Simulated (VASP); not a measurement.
# SnTe: electron bands, by element

SnTe in the cubic space group Fm3̄m, with a = 6.313 Å. Computed with PBE in VASP (6 × 6 × 6 k-points). The size of the dots shows how much of each state lies on each element, as shares of the weight projected on atoms.

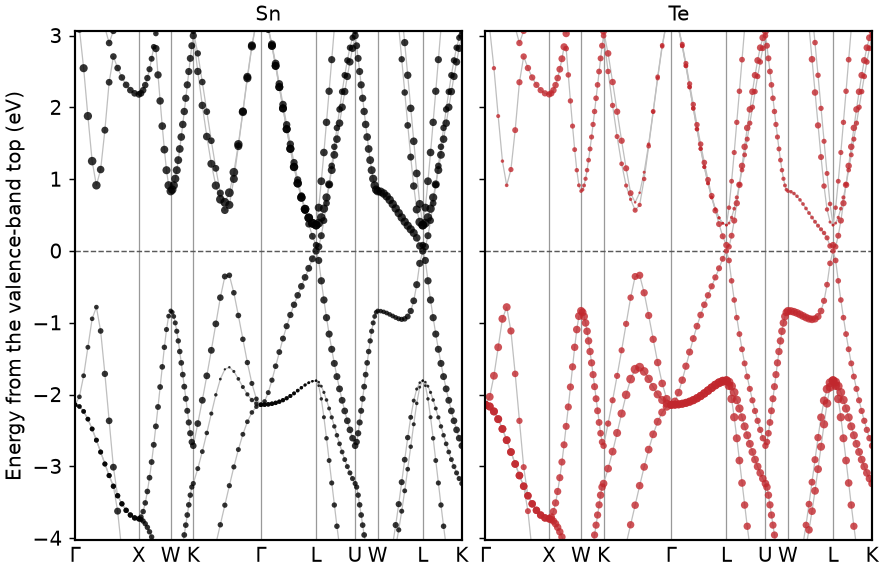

At the valence-band top, at L, 65 % of the weight lies on Sn and 35 % on Te. At the conduction-band bottom, between L and U (about 7 % of the way from L), 63 % of the weight lies on Sn and 37 % on Te. Along this path the valence-band top lies at L and the conduction-band bottom between L and U (about 7 % of the way from L). That makes an indirect gap of 0.06 eV. Vertical transitions start at 0.08 eV, at L. Another minimum, between L and W (about 7 % of the way from L), lies only 11 meV higher. The run leaves out spin–orbit coupling, which for Te and Sn splits and shifts bands noticeably.

The run (VASP, SCF and bands, PBE, SnTe, 2 atoms, k-mesh 6×6×6, cutoff 400 eV) took 35 s on 2 MPI ranks of AMD EPYC 9R14 (Zen 4), shared host.
